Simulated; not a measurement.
# The antisite Sb_Li (site 1) in Li5SbO5 (C2/m) at charge +2, part 2 of 2

One charge state (+2) of a antisite in Li5SbO5 (C2/m), run in a cell of 88 host atoms with 1 Li taken out and 1 Sb put in.

Plane-wave PAW DFT, PBEsol; relaxation and single points of a defect supercell at fixed charge in a uniform background.

So far: Set-up; Relaxation, PBEsol.

### Step 2. Relaxation, PBEsol (continued)

Level of this step: plane-wave PAW DFT, PBEsol; relaxation of all atoms of a defect supercell at fixed charge in a uniform background.

Relaxation path:

| step | energy less that of the first step (eV) | largest force component (eV/Å) |
| --- | --- | --- |
| 1 | 0.0000 | 8.5183 |
| 2 | -3.5754 | 2.2830 |
| 3 | -4.6131 | 1.5768 |
| 4 | -4.9662 | 1.1118 |
| 5 | -5.0056 | 0.7883 |
| 6 | -5.0253 | 0.9026 |
| 7 | -5.1383 | 0.1557 |
| 8 | -5.1408 | 0.1224 |
| 9 | -5.1459 | 0.0298 |
| 10 | -5.1513 | 0.0253 |
| 11 | -5.1229 | 0.1232 |
| 12 | -5.1522 | 0.0825 |
| 13 | -5.1551 | 0.0301 |
| 14 | -5.1529 | 0.1398 |
| 15 | -5.1555 | 0.0307 |
| 16 | -5.1559 | 0.0214 |
| 17 | -5.1559 | 0.0138 |

Relaxation steps 11, 14 were tried and not accepted.

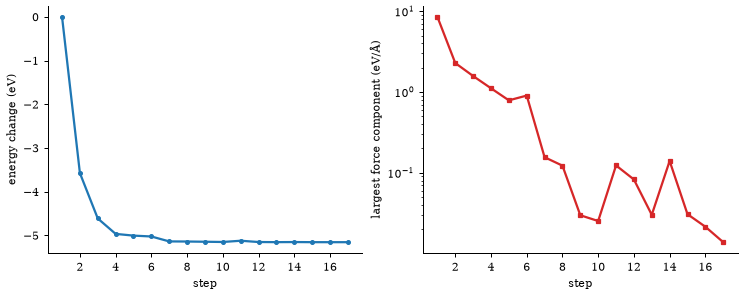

Energy and largest force along the relaxation.

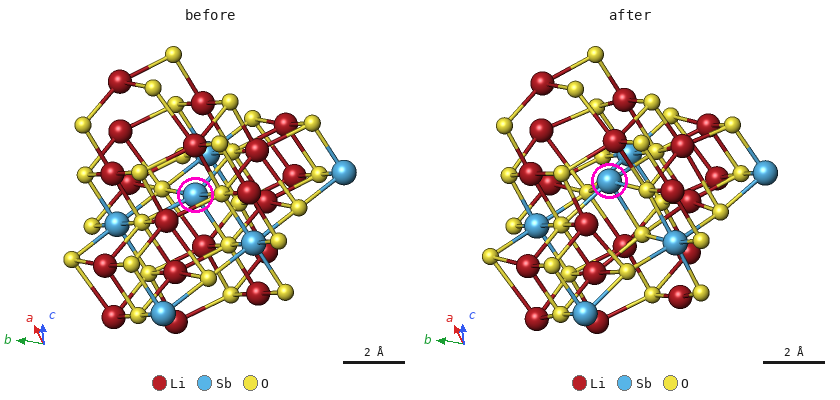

Before and after: the atoms that start within 5 Å of the centre. Sb81, which moves most, is ringed if it is among them.

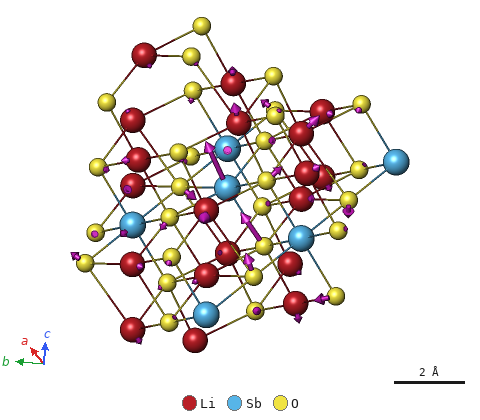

Displacements in the relaxation from the typed sites near the centre, exaggerated, the mean shift taken out; the longest in the cell stands for 0.57 Å.

The atoms that moved most (Å, from the sites as typed, ahead of the random displacement, the mean shift of all atoms taken out):

| atom | dx | dy | dz | length |
| --- | --- | --- | --- | --- |
| Sb81 | 0.164 | 0.001 | 0.542 | 0.566 |
| O73 | 0.203 | 0.034 | 0.393 | 0.444 |
| Li38 | -0.182 | 0.206 | 0.084 | 0.287 |
| O41 | 0.061 | -0.022 | 0.242 | 0.250 |
| Li60 | -0.119 | -0.134 | 0.143 | 0.230 |
| O9 | 0.174 | 0.117 | -0.038 | 0.213 |
| O63 | 0.042 | 0.019 | -0.203 | 0.208 |
| Li78 | 0.005 | -0.004 | 0.192 | 0.192 |

The largest force component ends at 0.0138 eV/Å, within the tolerance of 0.02 eV/Å. The energy fell by 5.16 eV, counted from the randomly displaced start.

Neighbours of Sb81 at the end:

| atom | distance (Å) |
| --- | --- |
| O73 | 2.113 |
| O87 | 2.118 |
| O66 | 2.150 |
| O44 | 2.167 |
| O85 | 2.227 |
| Li57 | 2.768 |
| Li35 | 2.782 |
| Li60 | 2.792 |
| Li78 | 2.833 |

### Step 3. Single point on the relaxed structure

Defect states can disperse in a cell of this size, so the energy is taken again at a 2×2×2 shifted mesh, on the relaxed structure. This run also reports how far each state near the gap is spread.

The sampling is now a 2×2×2 shifted mesh.

Contents of qp2.point/input.yaml:

```yaml
crystal:
  checkpoint: "../qp2.relax.run"
  host: checkpoint
total_charge: 2
basis:
  ecutwfc: 420
  xc_grid: 2
hamiltonian:
  xc: pbesol
kpoints:
  mp_grid: { grid: [2, 2, 2], shift: [0.5, 0.5, 0.5] }
scf:
  occupations: { method: fermi_dirac, width: 0.01 }
  max_iter: 80
output:
  forces: true
  eigenvalues: true
  charged_corrections:
    epsilon: [3.28, 3.42, 3.24]
    static_epsilon: [[14.06, 0.0, 0.71], [0.0, 11.71, 0.0], [0.71, 0.0, 10.3]]
    defect_position: [0.655726, 0.655726, 0.569986]
  eigenstates: { localisation: true }
  populations: true
  band_densities: [{ bands: [v1, v1] }, { bands: [c1, c1] }]
  write_density: true
  write_potential: true
  volumetric_format: npy
  elf: true
checkpoint:
  read: "../qp2.relax.run"
  write: "../qp2.point.run"
  compress: false
  write_wavefunctions: false
  write_every: 100000
```

Started as:

```sh
dft run input.yaml --threads 4 --pin off --max-ram 7536MiB --backend cpu --events-out ev --progress --plain --runs-dir out
```

Numbers of over 12 decimals in the logs are rounded to 6 here.

The log of the run:

```text
[...]
crystal.checkpoint: the structure is that of <dir>, a `relax` run, at its step 17: its result, under pbesol at a charge of 2 e; 88 atoms read, 0 with a starting moment; crystal.structure_sha256 for this input is
[...]
Crystal: 88 atoms, lattice volume = 855.080 Å³
Basis set: ecut = 420 eV, 16739 PW (Γ), exchange–correlation on 144×144×160 points (8 copies of the dense FFT grid, shifted against one another)
Bands: 333, of which v1, the nominal top of the filled ones, is band 245 counted from 1 (244 counted from 0)
Symmetry: 1 space group operations
[...]
k-points: 4 of 8 (time reversal used)
[...]
Stability of the state it starts from, as read at its close in the unpolarized treatment: not read negative (Ritz values of 1 − χ₀K, real part plus size of imaginary part, from 1.0 to 1.2, by its mixing steps under no symmetry)
[...]
iter 1 solved again at ethr=1.67e-6 eV; its pass at ethr=3.10e-3 eV (dr2=8.16e-3 eV) is discarded
[...]
SCF iter   7: F=-88101.368068 eV  HF=-88101.368068 eV  |F-HF|=4.18e-8  |Δ(HF+E_count)|=   8.04e-8  Δρ=2.91e-6  dr2=7.93e-8  ethr=2.04e-11  ⟨swp⟩=18.8  Hψ=10294  notcnv=0
SCF 1 converged in 7 iterations: F = -88101.368068 eV  dr2 = 7.93e-8
[...]
SCF converged after 7 iterations
Free energy (F): -88101.368068 eV
[...]
Internal energy: -88101.368068 eV  (E = F + TS)
E sigma→0 (E₀):  -88101.368068 eV
Fermi energy:    7.117466 eV
[...]
--- Forces (eV/Å), atoms counted from 1 ---
  atom   1  Li     0.00010724     0.00017679     0.00568457
  atom   2  Li    -0.00030960     0.00119113    -0.00092002
  [... 22 atoms left out ...]
  atom  25  Li    -0.01378910     0.00992452     0.01073085
  [... 18 atoms left out ...]
  atom  44  O     -0.04896595     0.04826841    -0.02501540
  [... 2 atoms left out ...]
  atom  47  Li    -0.01045045    -0.00688602     0.00745665
  [... 18 atoms left out ...]
  atom  66  O     -0.05610956    -0.05045784    -0.02802004
  atom  67  Li     0.00619767    -0.00175350     0.00155093
  [... 5 atoms left out ...]
  atom  73  O     -0.03741480    -0.00708516     0.03284179
  [... 7 atoms left out ...]
  atom  81  Sb     0.06581462     0.00013651     0.01838329
  [... 1 atom left out ...]
  atom  83  Sb     0.03506299    -0.00340273     0.01182051
  [... 1 atom left out ...]
  atom  85  O      0.01393800     0.00201278    -0.02163160
  [... 1 atom left out ...]
  atom  87  O     -0.02979541     0.01199035    -0.04722388
  [... 1 atom left out ...]
  max |Σ_I F_I| component: 6.19e-5 eV/Å
--- Charged-cell corrections in eV (Makov–Payne, q = +2.000 e, ε = [3.280, 3.420, 3.240] of the electrons, [[14.060, 0.000, 0.710], [0.000, 11.710, 0.000], [0.710, 0.000, 10.300]] with the ions) ---
[...]
F Makov-Payne    = n/a  (the rows are of the electrons' constant alone; dft place-levels tells what screens the charge)
[...]
--- Band table (eV) ---
[...]
[... further k-points left out ...]
--- Löwdin populations: 88 sites ---
  site symbol       q [e]
     0     Li      2.2535
     1     Li      2.2416
  [... 22 atoms left out ...]
    24     Li      2.2628
  [... 18 atoms left out ...]
    43      O      6.9655
  [... 2 atoms left out ...]
    46     Li      2.2627
  [... 18 atoms left out ...]
    65      O      6.9596
    66     Li      2.2638
  [... 5 atoms left out ...]
    72      O      6.9086
  [... 7 atoms left out ...]
    80     Sb     13.6429
  [... 1 atom left out ...]
    82     Sb     12.8620
  [... 1 atom left out ...]
    84      O      6.8770
  [... 1 atom left out ...]
    86      O      6.9122
  [... 1 atom left out ...]
  spilling = 0.009086 (of n_electrons = 490.000000)
--- Band densities, each state counted as filled ---
  window                                       electrons  max residual (eV)  cut levels
  bands: [v1, v1]                               2.000000             1.9e-9           0
  bands: [c1, c1]                               2.000000             2.9e-4           0
```

Run time: 2.3 min. Hardware: 4 threads of Arm Neoverse V1, shared host; peak memory 4.8 GiB; 8.4 min of CPU time.

Under PBEsol at a 2×2×2 shifted mesh the largest force component on this structure is 0.11 eV/Å, so it isn't at rest in these settings.

States next to the filling edge at the first k-point, on the run's own zero (eigenstates.tsv). The participation number counts the atoms that a state is spread over, of 88; bands count from 0.

| spin | band | energy (eV) | occupation | participation | largest share on | share |
| --- | --- | --- | --- | --- | --- | --- |
| both | 239 | 5.264 | 2.00 | 30.0 | O18 | 0.06 |
| both | 240 | 5.278 | 2.00 | 14.7 | O74 | 0.13 |
| both | 241 | 5.376 | 2.00 | 14.1 | O30 | 0.13 |
| both | 242 | 5.410 | 2.00 | 13.7 | O8 | 0.13 |
| both | 243 | 5.436 | 2.00 | 11.0 | O52 | 0.18 |
| both | 244 | 5.627 | 2.00 | 12.2 | Sb81 | 0.20 |
| both | 245 | 8.753 | 0.00 | 39.9 | Sb83 | 0.06 |
| both | 246 | 9.092 | 0.00 | 27.9 | Sb83 | 0.07 |
| both | 247 | 9.330 | 0.00 | 40.4 | Sb50 | 0.06 |
| both | 248 | 9.649 | 0.00 | 31.2 | Sb72 | 0.07 |
| both | 249 | 9.904 | 0.00 | 13.8 | Sb81 | 0.21 |

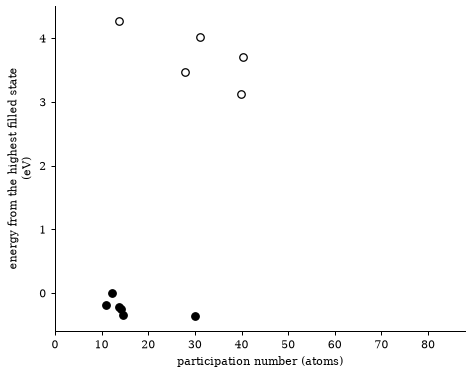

States next to the filling edge at the first k-point: energy against spread. Filled marks are occupied, open marks empty.

Under PBEsol at the first k-point of a 2×2×2 shifted mesh, the highest filled state is spread over 12 of 88 atoms, and the lowest empty one, 3.13 eV above it, is spread over 40 of 88 atoms.

Valence electrons by atom (Löwdin), nearest atoms first, with the excess over far atoms of the same element, which can also hold differences between inequivalent host sites (the log counts sites from 0):

| atom | distance from the centre (Å) | electrons | excess |
| --- | --- | --- | --- |
| Sb81 | 0.56 | 13.643 | 0.778 |
| O73 | 1.56 | 6.909 | -0.138 |
| O85 | 2.09 | 6.877 | -0.169 |
| O66 | 2.14 | 6.960 | -0.087 |
| O44 | 2.16 | 6.966 | -0.081 |
| O87 | 2.16 | 6.912 | -0.134 |
| Li25 | 2.67 | 2.263 | 0.008 |
| Li47 | 2.71 | 2.263 | 0.008 |

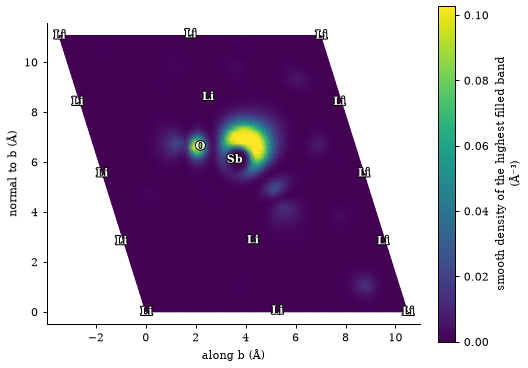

Smooth density of the highest filled band in the bc plane at fractional x = 0.656, through the centre, with atoms of Li and Sb and O within 0.45 Å of it.

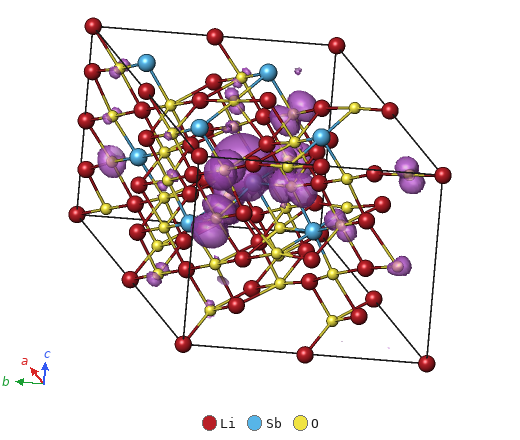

Surface of smooth density of the highest filled band = 0.015 Å⁻³, which holds about 70 % of the integral of its size. Bonds to atoms that aren't drawn are left out.

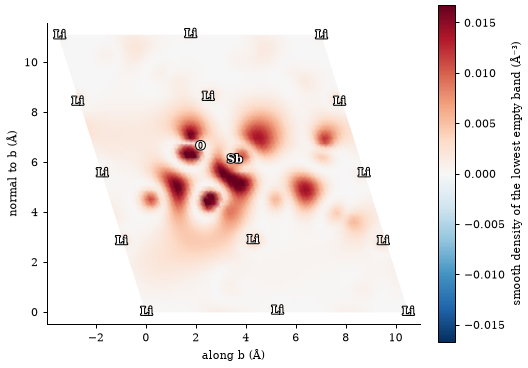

Smooth density of the lowest empty band in the bc plane at fractional x = 0.656, through the centre, with atoms of Li and Sb and O within 0.45 Å of it.

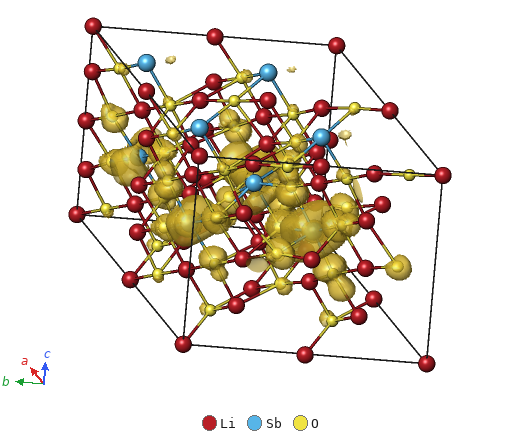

Surfaces of smooth density of the lowest empty band = ±0.011 Å⁻³, which hold about 50 % of the integral of its size. The two colours are the two signs. Bonds to atoms that aren't drawn are left out.

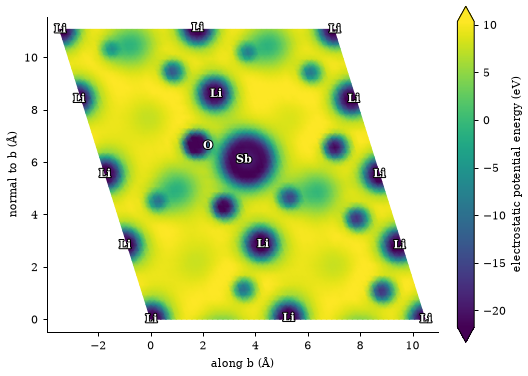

Electrostatic potential energy in the bc plane at fractional x = 0.656, through the centre, with atoms of Li and Sb and O within 0.45 Å of it. With pseudopotentials it is smooth inside the atoms' cores, unlike the true potential.

### Step 4. Summary of results

| Property | Result |
| --- | --- |
| charge | +2 |
| total moment | none, the run has no spin polarisation |
| energy gained in the first finished relaxation of this state as set up | 5.16 eV, from the randomly displaced start |
| largest displacement from the ideal sites | 0.57 Å |
| neighbours of Sb81 | O 2.11, O 2.12, O 2.15, O 2.17, O 2.23, Li 2.77, Li 2.78, Li 2.79 Å |
| move of Sb81 off its site | 0.57 Å |
| highest filled state at the first k-point | spread over 12 of 88 atoms |
| lowest empty state at the first k-point | 3.13 eV above it, spread over 40 of 88 atoms |

What this shows: At charge +2 the cell relaxes by 5.16 eV from its start (a figure that depends in part on that start) in its first finished relaxation; after the last one (PBEsol) atoms stand up to 0.57 Å from the ideal sites; at the first k-point the highest filled state is spread over 12 of 88 atoms and the lowest empty one lies 3.13 eV above it. The energy fell by 5.156 eV from the randomly displaced start; against the sites as typed, Sb81 ends farthest off, by 0.57 Å, once the mean shift is taken out. Keep in mind: the images are only 8.1 Å apart; PBEsol makes the gap too small and tends to spread out bound carriers; spin–orbit coupling, which can matter with heavy atoms, is left out; force components of up to 0.11 eV/Å remain in a run at the final settings.

[Logs are printed without paths, hosts, clocks, repeated set-up lines and the standing remarks that a program may print on its own settings, such as how far it seeks lower states.]

[Hosts, paths, dates, database ids (printed as entryN), source tags and the programs' standing remarks are cut or masked in the printed files.]

[A defect's name tells the site on which it was built; relaxed atoms can leave that site.]

[For some hosts the program warned that the k-mesh of the response run may be too coarse for force constants and the static dielectric constant; such warnings are not shown here.]
